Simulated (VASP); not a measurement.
# The band structure of AgI, by element

AgI in the hexagonal space group P6₃mc; a = 4.598 Å and c = 7.514 Å. Computed with r²SCAN and spin–orbit coupling in VASP (a plane-wave cutoff of 350 eV and 6 × 6 × 4 k-points). The size of the dots shows how much of each state lies on each element, as shares of the weight projected on atoms.

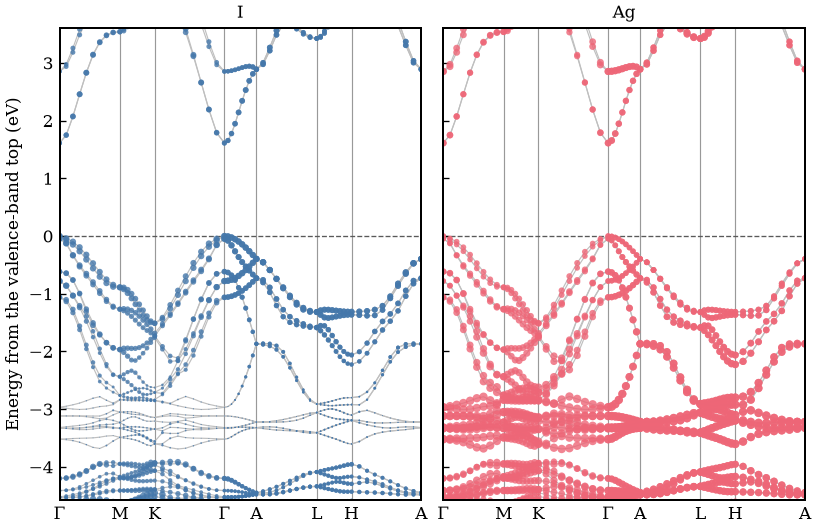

At the valence-band top, at Γ, 56 % of the weight lies on I and 44 % on Ag. At the conduction-band bottom, at Γ, 64 % of the weight lies on Ag and 36 % on I. Both band edges lie at Γ on this path. The smallest gap on the path, 1.61 eV, is a vertical one to within 0.01 eV.

Cost of the run (VASP, SCF and bands, r2SCAN, spin-orbit, AgI, 4 atoms, k-mesh 6×6×4, cutoff 350 eV): 5.3 min of wall time on 8 MPI ranks of Intel Xeon 6975P-C (Granite Rapids), shared host.
